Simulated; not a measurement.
Geometry relaxation of BC8 (part 1 of 3)

BC8 (slab, 9 atoms in the cell), computed with DFT PBE+D3(BJ), scalar-relativistic, plane waves, PAW, no spin polarisation.

The structure derives from a Materials Project entry. The input holds or restrains some coordinates. Forces given for the steps count only the free coordinates. It belongs to a series of runs on one base structure; here: B put at a top C site.

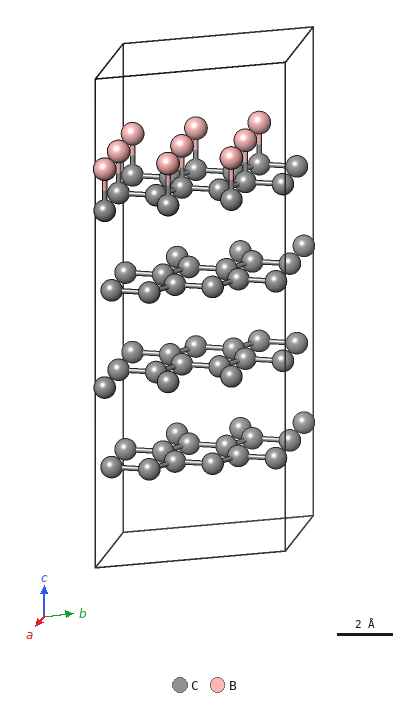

Figure 1. The starting structure (ball-and-stick view of the 2 × 3 repeat of the cell, with the vacuum cut short, seen slightly off an axis). An atom can appear more than once, as a periodic image. Near neighbours in the periodic cell (some may lie outside the picture): C has 3 C at 1.42 Å; C has 1 B at 1.60 Å and 3 C at 1.42 Å; B has 1 C at 1.60 Å.

### Input
```yaml
crystal:
  lattice:
    - [2.4655379958, 0.0, 0.0]
    - [-1.2327689979, 2.1341461202, 0.0]
    - [0.0, 0.0, 29.1984345144]
  atoms:
    - { symbol: C, position: [0.5833101794, 0.1666203587, 0.2911114977] }
    - { symbol: C, position: [0.9166898206, 0.8333796413, 0.2911114977] }
    - { symbol: C, position: [0.0833101794, 0.1666203587, 0.4075372826] }
    - { symbol: C, position: [0.4166898207, 0.8333796413, 0.4075372826] }
    - { symbol: C, position: [0.5833101794, 0.1666203587, 0.5239658945] }
    - { symbol: C, position: [0.9166898206, 0.8333796413, 0.5239658945] }
    - { symbol: C, position: [0.0833101794, 0.1666203587, 0.6403916794] }
    - { symbol: C, position: [0.4166898207, 0.8333796413, 0.6403916794] }
    - { symbol: B, position: [0.0833101794, 0.1666203587, 0.6951891377] }
basis:
  ecutwfc: 420
kpoints:
  mp_grid: { grid: [12, 12, 1] }
hamiltonian:
  xc: pbe
  dispersion: d3bj
scf:
  occupations: { method: gaussian, width: 0.1 }
output:
  forces: true
  eigenvalues: true
  write_density: true
  write_potential: true
  elf: true
  volumetric_format: npy
relax:
  adjacent_minimum: "off"
  f_tol: 0.03
  max_steps: 70
  constraints: [{ sites: [0, 1, 2, 3] }]
efield:
  axis: 3
  dipole_correction: true
  ramp_width: 0.04
```

Run on 2 threads of Intel Xeon (Granite Rapids), 192 GiB of memory available, shared host.

Launch command:
```bash
dft run input.yaml --threads 2 --pin off --max-ram 5120MiB --backend cpu --events-out ev --progress --plain --runs-dir out
```

### What the program printed
```
Engine: dft, x86_64-unknown-linux-gnu
Pseudopotentials: kind: paw
Pseudopotential: C, paw, valence charge 4, recommended cutoff 420 eV (normal), C.paw
Pseudopotential: B, paw, valence charge 3, recommended cutoff 420 eV (normal), B.paw
Functional definition: PBE
  parameter kappa = 0.804
  parameter beta = 0.06672455060314922
  exchange = pbe_x(kappa = kappa, mu = beta*pi^2/3)
  correlation = pbe_c(beta = beta)
Crystal: 9 atoms, lattice volume = 153.637 Å³
Basis set: ecut = 420 eV, 2887 PW (Γ), exchange–correlation on 36×36×400 points (8 copies of the dense FFT grid, shifted against one another)
Bands: 27, of which v1, the nominal top of the filled ones, is band 18 counted from 1 (17 counted from 0)
Symmetry: 2 space group operations
Space group: Cm (ITA 8), of the structure as read, at distance tolerance 5.4e-5 Å
k-points: 43 of 144 (time reversal used)
Non-local potential: C, projectors of the file, l = 0: 2, l = 1: 2, l = 2: 1
Non-local potential: B, projectors of the file, l = 0: 2, l = 1: 2, l = 2: 1
PAW form: soft (Blöchl's): semilocal exchange-correlation on the pseudo side does not see the compensation charge
PAW one-centre angular grid: C, 110 points (default); XC on 64 Gauss nodes
PAW one-centre angular grid: B, 110 points (default); XC on 64 Gauss nodes
Initial density: superposition of atomic densities (neutral atoms: chi_scale 0, normalization atom), corrected by the library's trained network
Initial wavefunctions: pseudopotential atomic-orbital guess
Functional: x = pbe(κ = 0.804, μ = 0.2195149727645171), c = pbe(β = 0.06672455060314922)
SCF iter   1: F=—  HF=-2160.791448 eV  |F-HF|=—  |Δ(HF+E_count)|=         —  Δρ=4.64e-3  dr2=1.59e-1  ethr=1.77e-3  p=-0.061 e·Å  D=-7.18e-2 V/Å  ΔV_dip=2.10 eV  dr2_dipole=1.10e-1  V_vac-E_F(+/−)=6.24/4.15 eV  ⟨swp⟩=9.9  Hψ=7511  notcnv=0  defer=5
efield: sawtooth ramp at fractional position 0.9732 (placed from the atoms, in the widest stretch of the axis that holds none; the zero of the levels goes with the place), width 0.0400; the density the first Hamiltonian is built on has a dipole p = -0.061 e·Å; the dipole correction subtracts the counter field D = -7.18e-2 V/Å, which shifts the + side's vacuum level by +2.10 eV against the − side's; the planar-averaged density in the ramp window peaks in size at 1.5e-5 e/Å³
preconditioner: auto → LDOS  [metal: Δε(μ)=0.093 eV  Ē_g=14.820 eV  σ=0.100 eV  W_gap=0.47  n_scr=18 (ndim 8)  ℏωp=17.7 eV  f_vac=0.479  D(μ)=1.90/eV (n_scr^D=12)  β→1.0]
SCF iter   2: F=—  HF=-2161.037162 eV  |F-HF|=—  |Δ(HF+E_count)|=   2.46e-1  Δρ=1.06e-2  dr2=7.47e0  ethr=4.55e-4  p=0.026 e·Å  D=3.11e-2 V/Å  ΔV_dip=-0.91 eV  dr2_dipole=5.47e0  V_vac-E_F(+/−)=5.17/6.08 eV  ⟨swp⟩=2.9  Hψ=2234  notcnv=0  defer=141  recentre
SCF iter   3: F=—  HF=-2160.788224 eV  |F-HF|=—  |Δ(HF+E_count)|=   2.49e-1  Δρ=3.46e-3  dr2=1.19e-1  ethr=4.55e-4  p=-0.056 e·Å  D=-6.55e-2 V/Å  ΔV_dip=1.91 eV  dr2_dipole=7.62e-2  V_vac-E_F(+/−)=6.04/4.13 eV  ⟨swp⟩=2.4  Hψ=2091  notcnv=0  defer=60
SCF iter   4: F=—  HF=-2160.783088 eV  |F-HF|=—  |Δ(HF+E_count)|=   5.14e-3  Δρ=2.03e-3  dr2=2.18e-2  ethr=3.40e-4  p=-0.048 e·Å  D=-5.60e-2 V/Å  ΔV_dip=1.64 eV  dr2_dipole=1.31e-2  V_vac-E_F(+/−)=5.88/4.25 eV  ⟨swp⟩=1.2  Hψ=1524  notcnv=0  defer=80
SCF iter   5: F=—  HF=-2160.783089 eV  |F-HF|=—  |Δ(HF+E_count)|=   1.15e-6  Δρ=8.69e-4  dr2=2.46e-2  ethr=6.23e-5  p=-0.037 e·Å  D=-4.40e-2 V/Å  ΔV_dip=1.29 eV  dr2_dipole=1.64e-2  V_vac-E_F(+/−)=5.68/4.39 eV  ⟨swp⟩=1.5  Hψ=1108  notcnv=0  defer=80
SCF iter   6: F=—  HF=-2160.782670 eV  |F-HF|=—  |Δ(HF+E_count)|=   4.19e-4  Δρ=2.87e-4  dr2=1.14e-3  ethr=6.23e-5  p=-0.040 e·Å  D=-4.65e-2 V/Å  ΔV_dip=1.36 eV  dr2_dipole=5.84e-4  V_vac-E_F(+/−)=5.62/4.26 eV  ⟨swp⟩=1.4  Hψ=1281  notcnv=0  defer=83
SCF iter   7: F=—  HF=-2160.782644 eV  |F-HF|=—  |Δ(HF+E_count)|=   2.64e-5  Δρ=1.42e-4  dr2=9.88e-5  ethr=3.26e-6  p=-0.039 e·Å  D=-4.58e-2 V/Å  ΔV_dip=1.34 eV  dr2_dipole=5.92e-5  V_vac-E_F(+/−)=5.62/4.28 eV  ⟨swp⟩=1.1  Hψ=1299  notcnv=0  defer=102
SCF iter   8: F=—  HF=-2160.782661 eV  |F-HF|=—  |Δ(HF+E_count)|=   1.76e-5  Δρ=5.18e-5  dr2=2.37e-5  ethr=2.82e-7  p=-0.038 e·Å  D=-4.49e-2 V/Å  ΔV_dip=1.31 eV  dr2_dipole=1.18e-5  V_vac-E_F(+/−)=5.60/4.29 eV  ⟨swp⟩=2.0  Hψ=1260  notcnv=0  defer=102
SCF iter   9: F=-2160.782660 eV  HF=-2160.782663 eV  |F-HF|=2.81e-6  |Δ(HF+E_count)|=   1.87e-6  Δρ=2.25e-5  dr2=2.97e-6  ethr=6.43e-8  p=-0.038 e·Å  D=-4.48e-2 V/Å  ΔV_dip=1.31 eV  dr2_dipole=1.03e-6  V_vac-E_F(+/−)=5.60/4.29 eV  ⟨swp⟩=22.2  Hψ=11555  notcnv=0
WARN: dispersion: an atom stands within reach of a switch of its C6 between two reference coordination numbers of its element: through that C6 alone, e_disp changes by 0.025 eV or more while the distances to its neighbours run over a stretch of 0.05 Å that contains this geometry (sites counted from 0 in the run's list of atoms or, in a supercell that it derives, in that cell's: here a list of 9) — site 8 (B): coordination number 2.326 (about 1.99 to 2.66 with every neighbour 0.05 Å farther or nearer), switch near 2.428 between the references 1.944 (weight 0.69) and 2.913 (weight 0.31), e_disp changing by some 0.04 eV. This is how the published method behaves, and the energy and the forces stay consistent. Where you compare this geometry's total energy with another's, compare their components.e_disp too, and, where the geometries are yours to choose, keep both on one side of the switch, which a site's coordination number tells: a relaxation that ends in reach of it can search the other side under relax.adjacent_minimum: search, except where no move that the cell, the constraints and the symmetry allow carries the atom there
SCF 1 converged in 9 iterations: F = -2160.782660 eV  dr2 = 2.97e-6
  greatest PAW one-centre occupation: 0.673 electrons in one spin orbital (limit 2), on the C atom at site 2 (counted from 0), in its partial waves of l = 0
relax step   1: F+E_penalty+E_count = -2160.78266037 eV  Δ(F+E_penalty+E_count) = +0.000e0 eV  max|allowed force component| = 3.073e0 eV/Å  Δτ_max = 0.0000 Å  (9 SCF iters, dr2 threshold 2.25e-5 eV, accepted)
Initial density: handed on by an earlier stage of this run
Initial wavefunctions: those handed on with the density
iter 1 solved again at ethr=1.94e-3 eV; its pass at ethr=3.10e-3 eV (dr2=6.80e-1 eV) is discarded
SCF iter   1: F=—  HF=-2161.182160 eV  |F-HF|=—  |Δ(HF+E_count)|=         —  Δρ=1.99e-2  dr2=6.87e-1  ethr=1.94e-3  p=-0.038 e·Å  D=-4.48e-2 V/Å  ΔV_dip=1.31 eV  dr2_dipole=2.61e-2  V_vac-E_F(+/−)=5.53/4.22 eV  ⟨swp⟩=1.0  Hψ=5835  notcnv=0  defer=84
efield: sawtooth ramp at fractional position 0.9732 (handed on by an earlier solve), width 0.0400; the density the first Hamiltonian is built on has a dipole p = -0.038 e·Å; the dipole correction subtracts the counter field D = -4.48e-2 V/Å, which shifts the + side's vacuum level by +1.31 eV against the − side's; the planar-averaged density in the ramp window peaks in size at 3.0e-7 e/Å³
preconditioner: auto → LDOS  [metal: Δε(μ)=0.041 eV  Ē_g=14.734 eV  σ=0.100 eV  W_gap=0.22  n_scr=18 (ndim 8)  ℏωp=17.7 eV  f_vac=0.477  D(μ)=1.33/eV (n_scr^D=10)  β→1.0]
SCF iter   2: F=—  HF=-2161.175139 eV  |F-HF|=—  |Δ(HF+E_count)|=   7.02e-3  Δρ=1.09e-2  dr2=5.07e-1  ethr=1.94e-3  p=-0.031 e·Å  D=-3.66e-2 V/Å  ΔV_dip=1.07 eV  dr2_dipole=1.33e-2  V_vac-E_F(+/−)=5.34/4.27 eV  ⟨swp⟩=3.3  Hψ=2114  notcnv=0  defer=85
SCF iter   3: F=—  HF=-2161.036094 eV  |F-HF|=—  |Δ(HF+E_count)|=   1.39e-1  Δρ=2.93e-3  dr2=6.26e-2  ethr=1.45e-3  p=-0.032 e·Å  D=-3.75e-2 V/Å  ΔV_dip=1.09 eV  dr2_dipole=1.06e-4  V_vac-E_F(+/−)=5.33/4.23 eV  ⟨swp⟩=3.1  Hψ=2063  notcnv=0  defer=109
SCF iter   4: F=—  HF=-2161.026256 eV  |F-HF|=—  |Δ(HF+E_count)|=   9.84e-3  Δρ=1.44e-3  dr2=6.74e-3  ethr=1.79e-4  p=-0.030 e·Å  D=-3.58e-2 V/Å  ΔV_dip=1.05 eV  dr2_dipole=5.82e-4  V_vac-E_F(+/−)=5.33/4.28 eV  ⟨swp⟩=2.0  Hψ=1744  notcnv=0  defer=143
SCF iter   5: F=—  HF=-2161.025545 eV  |F-HF|=—  |Δ(HF+E_count)|=   7.11e-4  Δρ=6.98e-4  dr2=1.94e-3  ethr=1.93e-5  p=-0.031 e·Å  D=-3.61e-2 V/Å  ΔV_dip=1.05 eV  dr2_dipole=2.28e-4  V_vac-E_F(+/−)=5.33/4.27 eV  ⟨swp⟩=1.9  Hψ=1238  notcnv=0  defer=143
SCF iter   6: F=—  HF=-2161.025375 eV  |F-HF|=—  |Δ(HF+E_count)|=   1.70e-4  Δρ=2.20e-4  dr2=2.02e-4  ethr=5.55e-6  p=-0.030 e·Å  D=-3.51e-2 V/Å  ΔV_dip=1.03 eV  dr2_dipole=1.82e-6  V_vac-E_F(+/−)=5.32/4.30 eV  ⟨swp⟩=1.9  Hψ=1268  notcnv=0  defer=142
SCF iter   7: F=-2161.025351 eV  HF=-2161.025365 eV  |F-HF|=1.36e-5  |Δ(HF+E_count)|=   1.07e-5  Δρ=6.47e-5  dr2=2.00e-5  ethr=2.86e-7  p=-0.030 e·Å  D=-3.57e-2 V/Å  ΔV_dip=1.04 eV  dr2_dipole=7.60e-8  V_vac-E_F(+/−)=5.32/4.28 eV  ⟨swp⟩=21.9  Hψ=13047  notcnv=0
SCF 2 converged in 7 iterations: F = -2161.025351 eV  dr2 = 2.00e-5
  greatest PAW one-centre occupation: 0.673 electrons in one spin orbital (limit 2), on the C atom at site 7 (counted from 0), in its partial waves of l = 0
relax step   2: F+E_penalty+E_count = -2161.02535088 eV  Δ(F+E_penalty+E_count) = -2.427e-1 eV  max|allowed force component| = 1.679e0 eV/Å  Δτ_max = 0.1509 Å  (7 SCF iters, dr2 threshold 1.00e-4 eV, accepted)
iter 1 solved again at ethr=2.91e-3 eV; its pass at ethr=3.10e-3 eV (dr2=1.02e0 eV) is discarded
SCF iter   1: F=—  HF=-2161.461545 eV  |F-HF|=—  |Δ(HF+E_count)|=         —  Δρ=2.50e-2  dr2=1.04e0  ethr=2.91e-3  p=-0.030 e·Å  D=-3.57e-2 V/Å  ΔV_dip=1.04 eV  dr2_dipole=1.84e-1  V_vac-E_F(+/−)=5.18/4.13 eV  ⟨swp⟩=1.0  Hψ=5960  notcnv=0  defer=81
efield: sawtooth ramp at fractional position 0.9732 (handed on by an earlier solve), width 0.0400; the density the first Hamiltonian is built on has a dipole p = -0.030 e·Å; the dipole correction subtracts the counter field D = -3.57e-2 V/Å, which shifts the + side's vacuum level by +1.04 eV against the − side's; the planar-averaged density in the ramp window peaks in size at 5.7e-7 e/Å³
preconditioner: auto → LDOS  [metal: Δε(μ)=0.063 eV  Ē_g=14.559 eV  σ=0.100 eV  W_gap=0.34  n_scr=18 (ndim 8)  ℏωp=17.7 eV  f_vac=0.472  D(μ)=0.80/eV (n_scr^D=8)  β→1.0]
SCF iter   2: F=—  HF=-2161.552371 eV  |F-HF|=—  |Δ(HF+E_count)|=   9.08e-2  Δρ=1.50e-2  dr2=1.45e0  ethr=2.91e-3  p=-0.009 e·Å  D=-1.12e-2 V/Å  ΔV_dip=0.33 eV  dr2_dipole=1.63e-1  V_vac-E_F(+/−)=4.67/4.34 eV  ⟨swp⟩=3.6  Hψ=2284  notcnv=0  defer=87
SCF iter   3: F=—  HF=-2161.231801 eV  |F-HF|=—  |Δ(HF+E_count)|=   3.21e-1  Δρ=2.94e-3  dr2=6.03e-2  ethr=2.91e-3  p=-0.013 e·Å  D=-1.59e-2 V/Å  ΔV_dip=0.46 eV  dr2_dipole=1.59e-5  V_vac-E_F(+/−)=4.81/4.35 eV  ⟨swp⟩=3.1  Hψ=2374  notcnv=0  defer=133
SCF iter   4: F=—  HF=-2161.221760 eV  |F-HF|=—  |Δ(HF+E_count)|=   1.00e-2  Δρ=1.36e-3  dr2=1.38e-2  ethr=1.72e-4  p=-0.017 e·Å  D=-2.05e-2 V/Å  ΔV_dip=0.60 eV  dr2_dipole=5.06e-4  V_vac-E_F(+/−)=4.84/4.24 eV  ⟨swp⟩=2.2  Hψ=1796  notcnv=0  defer=161
SCF iter   5: F=—  HF=-2161.220301 eV  |F-HF|=—  |Δ(HF+E_count)|=   1.46e-3  Δρ=4.60e-4  dr2=6.44e-4  ethr=3.95e-5  p=-0.016 e·Å  D=-1.92e-2 V/Å  ΔV_dip=0.56 eV  dr2_dipole=3.31e-4  V_vac-E_F(+/−)=4.84/4.29 eV  ⟨swp⟩=1.5  Hψ=1572  notcnv=0  defer=163
SCF iter   6: F=—  HF=-2161.220296 eV  |F-HF|=—  |Δ(HF+E_count)|=   5.24e-6  Δρ=1.38e-4  dr2=1.14e-4  ethr=1.84e-6  p=-0.016 e·Å  D=-1.85e-2 V/Å  ΔV_dip=0.54 eV  dr2_dipole=2.62e-5  V_vac-E_F(+/−)=4.83/4.29 eV  ⟨swp⟩=2.1  Hψ=1512  notcnv=0  defer=163
SCF iter   7: F=-2161.220294 eV  HF=-2161.220294 eV  |F-HF|=5.69e-7  |Δ(HF+E_count)|=   1.84e-6  Δρ=3.77e-5  dr2=2.84e-6  ethr=2.86e-7  p=-0.016 e·Å  D=-1.83e-2 V/Å  ΔV_dip=0.53 eV  dr2_dipole=3.54e-8  V_vac-E_F(+/−)=4.83/4.29 eV  ⟨swp⟩=21.7  Hψ=12504  notcnv=0
WARN: dispersion: an atom stands within reach of a switch of its C6 between two reference coordination numbers of its element: through that C6 alone, e_disp changes by 0.025 eV or more while the distances to its neighbours run over a stretch of 0.05 Å that contains this geometry (sites counted from 0 in the run's list of atoms or, in a supercell that it derives, in that cell's: here a list of 9) — site 8 (B): coordination number 1.583 (about 1.38 to 1.79 with every neighbour 0.05 Å farther or nearer), switch near 1.457 between the references 1.944 (weight 0.73) and 0.971 (weight 0.27), e_disp changing by some 0.03 eV. This is how the published method behaves, and the energy and the forces stay consistent. Where you compare this geometry's total energy with another's, compare their components.e_disp too, and, where the geometries are yours to choose, keep both on one side of the switch, which a site's coordination number tells: a relaxation that ends in reach of it can search the other side under relax.adjacent_minimum: search, except where no move that the cell, the constraints and the symmetry allow carries the atom there
SCF 3 converged in 7 iterations: F = -2161.220294 eV  dr2 = 2.84e-6
  greatest PAW one-centre occupation: 0.676 electrons in one spin orbital (limit 2), on the C atom at site 7 (counted from 0), in its partial waves of l = 0
```

Run time: the PBE+D3(BJ) relaxation behind this (9 atoms in its input) took 35 s of wall time on 2 threads of Intel Xeon 6975P-C (Granite Rapids). The machine was shared, so the time is rough. The program was a development build.
